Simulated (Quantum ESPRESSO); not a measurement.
# CaF2 (Fluorite): electronic free energy of the static lattice less the lowest against volume, fitted and tested on a withheld row

System: CaF2 (Fluorite), 1 Ca and 2 F in the cell, space group Fm-3m. From the study “CaF2 (Fluorite): zone-centre phonons”.

Method: DFT PBE, scalar-relativistic, plane waves, GBRV ultrasoft pseudopotentials (Quantum ESPRESSO 7.5). Settings shared by all rows: cutoff 55 Ry, 8×8×8 k-mesh, fixed occupations, SCF threshold 1.00e-12 Ry.

Each row is one run; the cell is scaled evenly and the fractional positions agree within 0.0002.

Computed values, one withheld (times on 4 MPI ranks of Arm Neoverse V2, shared host):

| volume (Å³/atom) | electronic free energy of the static lattice less the lowest (meV/atom) | time |
| --- | --- | --- |
| 13.099 | 13.71 | 6.5 s |
| 13.518 | 3.26 | 6.5 s |
| 13.936 | 0.00 | 6.8 s |
| 14.354 | ? | 7.3 s |
| 14.772 | 10.88 | 7 s |

Choose a law, fit it, and give the withheld electronic free energy of the static lattice less the lowest (volume = 14.354 Å³/atom).

**Law.** Energy against volume follows the Birch–Murnaghan form, which is a polynomial in the Eulerian strain: second order (which fixes B′ at 4), a parabola in t = (V/13.936)^(−2/3) − 1. In symbols, E = c0 + c1 t + c2 t², with electronic free energy of the static lattice less the lowest in meV/atom.

**Fit.** Least squares on 4 rows gives c0 = -0.013657, c1 = 4.1991 and c2 = 7618.79.

| volume (Å³/atom) | t | computed | fit | computed − fit |
| --- | --- | --- | --- | --- |
| 13.099 | 0.042157 | 13.71 | 13.704 | 0.006 |
| 13.518 | 0.02051 | 3.26 | 3.277 | -0.017 |
| 13.936 | 0 | 0.00 | -0.014 | 0.014 |
| 14.772 | -0.038094 | 10.88 | 10.883 | -0.003 |

The slope vanishes at t = -2.76e-4, so the minimum lies at V = 13.936 × (1 + t)^(−3/2) = 13.94 Å³/atom. There B = V d²E/dV² = (4/9)(1 + t)² (d²E/dt²) / V = 77.8 GPa.

**Prediction.** At volume = 14.354 Å³/atom, t = -0.019509, so the law predicts 2.804 meV/atom. The computed value is 2.85 meV/atom, 0.046 above the prediction. The row lies between fitted rows, so this is an interpolation.

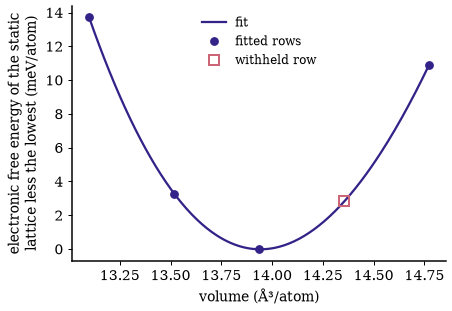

The rows, the fitted law and the withheld row.

[Hosts, paths, dates, database ids (printed as entryN), source tags and the programs' standing remarks are cut or masked in the printed files.]
